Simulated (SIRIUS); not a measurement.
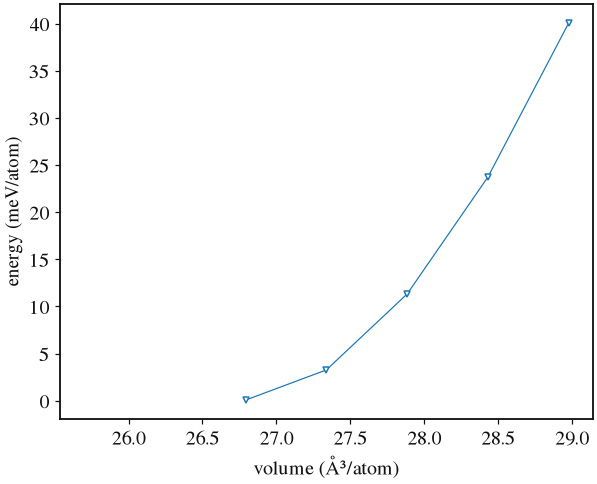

The picture above shows the energy against volume for LaP, space group Fm-3m (No. 225).

Cell as given: a = 4.260 Å, b = 4.260 Å, c = 4.260 Å, α = 60.00°, β = 60.00°, γ = 60.00°; 2 atoms.

Method: all-electron LAPW DFT, no spin polarisation; energies at scaled volumes of the given cell, shape and fractions fixed, counted from the fit's minimum, third-order Birch-Murnaghan fit (SIRIUS 7.12.0). Level: PBEsol.

k mesh 8×8×8; occupations Fermi–Dirac; smearing width 0.05 eV; potentials all electron FP LAPW; program settings basis apw+lo standard, gk cutoff 3.51 1/bohr, pw cutoff 20 1/bohr.

The points at volume 25.70 Å³/atom and 26.25 Å³/atom are left out of the plot. What values does the calculation give there?

```csv
volume (Å³/atom),energy (meV/atom)
25.70,10.04
26.25,2.09
```

Time and hardware: the PBEsol equation of state behind this (2 atoms in its input) took 9.1 min on one thread of Intel Xeon Platinum 8488C (Sapphire Rapids). The host was shared, so the time is rough.
